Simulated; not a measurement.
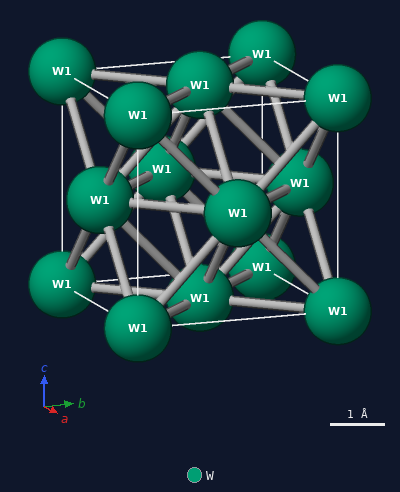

*The structure (ball-and-stick view of the cell 4 times as large as that of the calculation, set on its symmetry axes, seen slightly off an axis; atoms are numbered from 1 in the order of the input). An atom can appear more than once, as a periodic image.*

Near neighbours in the periodic cell (some may lie outside the picture): W has 12 W at 2.81 to 2.87 Å.

Single-point calculation, with input and output: W

The run: single-point calculation of W (Fmmm, 1 atom in the cell). Method and program: DFT r2SCAN, scalar-relativistic, plane waves, PAW, no spin polarisation.

The structure derives from an entry of the Crystallography Open Database. It belongs to a series of runs on one base structure; here: strain -0.0200 x Voigt [1, -1, 0, 0, 0, 0], atoms carried along. Figures and captions count atoms from 1; the log counts them from 0 in places.

**The program's output**
```
Engine: dft, x86_64-unknown-linux-gnu
Pseudopotentials: kind: paw
Pseudopotential: W, paw, valence charge 14, recommended cutoff 500 eV (meta_gga), W.paw
Functional definition: r2SCAN
  parameter k0 = 0.174
  parameter k1 = 0.065
  parameter a1 = 4.9479
  exchange = r2scan_x(k0 = k0, k1 = k1, a1 = a1)
  correlation = r2scan_c
Crystal: 1 atoms, lattice volume = 16.200 Å³
Basis set: ecut = 500 eV, 411 PW (Γ), exchange–correlation on 96×96×96 points (64 copies of the dense FFT grid, shifted against one another)
Bands: 11, of which v1, the nominal top of the filled ones, is band 7 counted from 1 (6 counted from 0)
Symmetry: 8 space group operations
Space group: Fmmm (ITA 69), of the structure as read, at distance tolerance 2.5e-5 Å
k-points: 2471 of 17576
Non-local potential: W, projectors of the file, l = 0: 3, l = 1: 2, l = 2: 2, l = 3: 1
PAW form: soft (Blöchl's): semilocal exchange-correlation on the pseudo side does not see the compensation charge
PAW frozen core: W, regenerated for the run's functional (the file was generated under x = pbe(κ = 0.804, μ = 0.2195149727645171), c = pbe(β = 0.06672455060314922))
PAW one-centre angular grid: W, 590 points (default); XC on 160 Gauss nodes
Initial density: superposition of atomic densities (neutral atoms: chi_scale 0, normalization atom), corrected by the library's trained network
Initial wavefunctions: pseudopotential atomic-orbital guess
Functional: x = r2scan, c = r2scan; τ floored in thin density (d = 2e-4 eV/Å³)
SCF iter   1: F=—  HF=-10396.749498 eV  |F-HF|=—  |Δ(HF+E_count)|=         —  Δρ=7.22e-3  dr2=4.25e-3  dr2_τ=4.44e-2  ethr=1.77e-3  ⟨swp⟩=5.0  Hψ=155785  notcnv=0
preconditioner: auto → none  [metal: Δε(μ)=0.004 eV  Ē_g=9.071 eV  σ=0.150 eV  W_gap=0.01  n_scr=0 (ndim 8)  ℏωp=22.6 eV  f_vac=0.000  D(μ)=1.12/eV (n_scr^D=14)]
SCF iter   2: F=—  HF=-10396.762517 eV  |F-HF|=—  |Δ(HF+E_count)|=   1.30e-2  Δρ=3.60e-3  dr2=5.98e-4  dr2_τ=1.03e-4  ethr=3.03e-5  ⟨swp⟩=2.4  Hψ=57824  notcnv=0  defer=2
SCF iter   3: F=—  HF=-10396.763032 eV  |F-HF|=—  |Δ(HF+E_count)|=   5.15e-4  Δρ=1.19e-3  dr2=6.49e-5  dr2_τ=1.60e-5  ethr=4.27e-6  ⟨swp⟩=2.3  Hψ=33410  notcnv=0  defer=2
SCF iter   4: F=—  HF=-10396.763088 eV  |F-HF|=—  |Δ(HF+E_count)|=   5.62e-5  Δρ=6.62e-5  dr2=3.38e-7  dr2_τ=1.09e-7  ethr=4.64e-7  ⟨swp⟩=2.8  Hψ=42211  notcnv=0  defer=2
iter 5 did not close the SCF: its close was put off for the readings that it lacked (scf_convergence_deferred on its scf_iter line)
SCF iter   5: F=-10396.763088 eV  HF=-10396.763088 eV  |F-HF|=1.17e-8  |Δ(HF+E_count)|=   2.29e-7  Δρ=1.48e-5  dr2=1.21e-8  dr2_τ=1.80e-9  ethr=2.41e-9  ⟨swp⟩=2.2  Hψ=41485  notcnv=0  defer=2
SCF iter   6: F=-10396.763088 eV  HF=-10396.763088 eV  |F-HF|=3.64e-11  |Δ(HF+E_count)|=   1.44e-8  Δρ=1.15e-6  dr2=9.73e-11  dr2_τ=3.31e-11  ethr=8.65e-11  ⟨swp⟩=2.3  Hψ=97050  notcnv=0
SCF 1 converged in 6 iterations: F = -10396.763088 eV  dr2 = 9.73e-11
  greatest PAW one-centre occupation: 0.999 electrons in one spin orbital (limit 2), on the W atom at site 0 (counted from 0), in its partial waves of l = 0
```

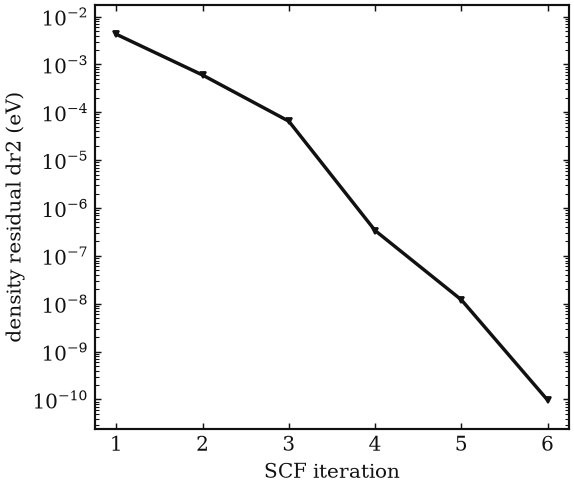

*Convergence of the self-consistent field: density residual dr2 against the SCF iteration.*

The residual falls at every step.

```
SCF converged after 6 iterations
Free energy (F): -10396.763088 eV
Harris-Foulkes:  -10396.763088 eV  (|F-HF|=3.64e-11)
Internal energy: -10396.750593 eV  (E = F + TS)
E sigma→0 (E₀):  -10396.756841 eV
Entropy (-TS):   -0.012496 eV (-12.496 meV/atom)
Fermi energy:    21.508008 eV
--- Per-component energies (eV) ---
  E_band       = -102.102609
  E_kinetic    = 450.287903
  E_local      = -615.874007  (includes V_loc(G=0)·N_el)
  E_nonlocal   = 1.425629
  E_hartree    = 220.635211
  E_xc         = -248.704480
  E_vxc        = -259.504051  (∫ρ·V_xc dr)
  E_paw        = -8593.154951  (= ΣΔE_a)
  E_vpaw       = -133.155678  (= ΣTr[D̂ρ^β])
  E_aug_tail   = -0.000046  (compensation charges beyond the density's cutoff)
  E_vtau       = 13.447306  (kinetic-family band-sum trace: ∫τ·v_τ [+ j·A + Jᵃ·Aᵃ] dr)
  E_ewald      = -1610.777903
  E_core_change = -0.587949  (= ΣΔE_core)
  E_smearing   = -0.012496  (= −TS)
  E_closure    = 0.000000  (closes the sum)
  Σ components = -10396.763088   (vs F -10396.763088, Δ=0.00e0)
--- Forces (eV/Å), atoms counted from 1 ---
  atom   1  W      0.00000000     0.00000000     0.00000000
  max |Σ_I F_I| component: 3.08e-33 eV/Å
--- Stress (GPa, compression-positive) ---
       -8.027360       0.000000       0.000000
        0.000000       7.338626       0.000000
        0.000000       0.000000       1.056123
  P = ⅓ Tr σ = 0.1225 GPa (1.225 kbar)
--- Band table (eV; the first three rows and the last of 2471) ---
  k-point 0: bands = ["-54.0505", "-17.0343", "-17.0118", "-16.9954", "11.9217", "20.5422", "20.8621", "21.1706", "23.8897", "24.6601", "34.7627"]
  k-point 1: bands = ["-54.0486", "-17.0447", "-17.0203", "-17.0014", "11.9914", "20.5461", "20.8644", "21.1733", "23.8636", "24.6239", "34.9040"]
  k-point 2: bands = ["-54.0433", "-17.0949", "-17.0349", "-17.0098", "12.1969", "20.5083", "20.8838", "21.2186", "23.7965", "24.5255", "35.3083"]
  k-point 2470: bands = ["-53.8832", "-18.2129", "-17.5077", "-17.4349", "15.6492", "16.6117", "24.5777", "26.8103", "27.2108", "27.8029", "33.5223"]
```

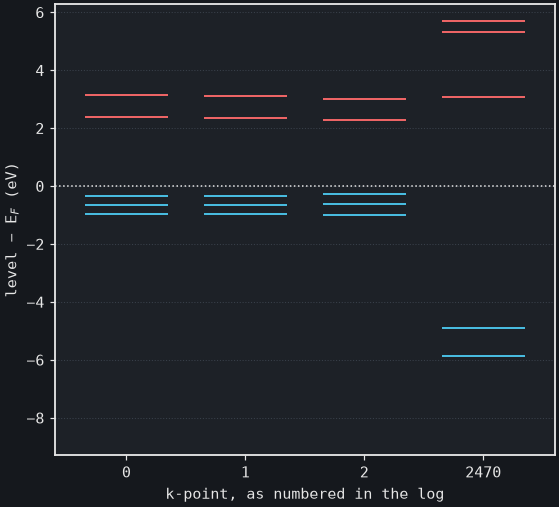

*Kohn–Sham levels near the Fermi level (dotted) at the few k-points that the log prints; levels within 0.02 eV of each other stand side by side.*

The system is metallic on the full mesh.

The run was set up as follows.

**The input**
```yaml
crystal:
  lattice:
    - [0.0, 2.0487478512, 2.0085763247]
    - [1.9684047982, 0.0, 2.0085763247]
    - [1.9684047982, 2.0487478512, 0.0]
  atoms:
    - { symbol: W, position: [0.0, 0.0, 0.0] }
basis:
  ecutwfc: 500
kpoints:
  mp_grid: { grid: [26, 26, 26] }
hamiltonian:
  xc: r2scan
scf:
  occupations: { method: gaussian, width: 0.15 }
output:
  forces: true
  stress: true
  eigenvalues: true
```

Run as:
```bash
dft run input.yaml --threads 1 --pin off --max-ram 2560MiB --backend cpu --events-out ev --progress --plain --runs-dir out
```

**Results in brief**

| quantity | value |
| --- | --- |
| outcome | converged |
| space group (tolerance 0.01 Å) | Fmmm (69) |
| electrons treated | 14 |
| free energy | −10396.7631 eV |
| Fermi energy | 21.508 eV |
| gap on the k-point mesh | none (metallic) |
| pressure | 0.12 GPa |
| largest force (length of the vector) | under 0.001 eV/Å |
| hardware | 1 thread of Intel Xeon (Granite Rapids), 192 GiB of memory available, shared host |
| wall time | 25 s |
| peak memory | 0.91 GiB |

Spin–orbit coupling is left out, which matters for W.
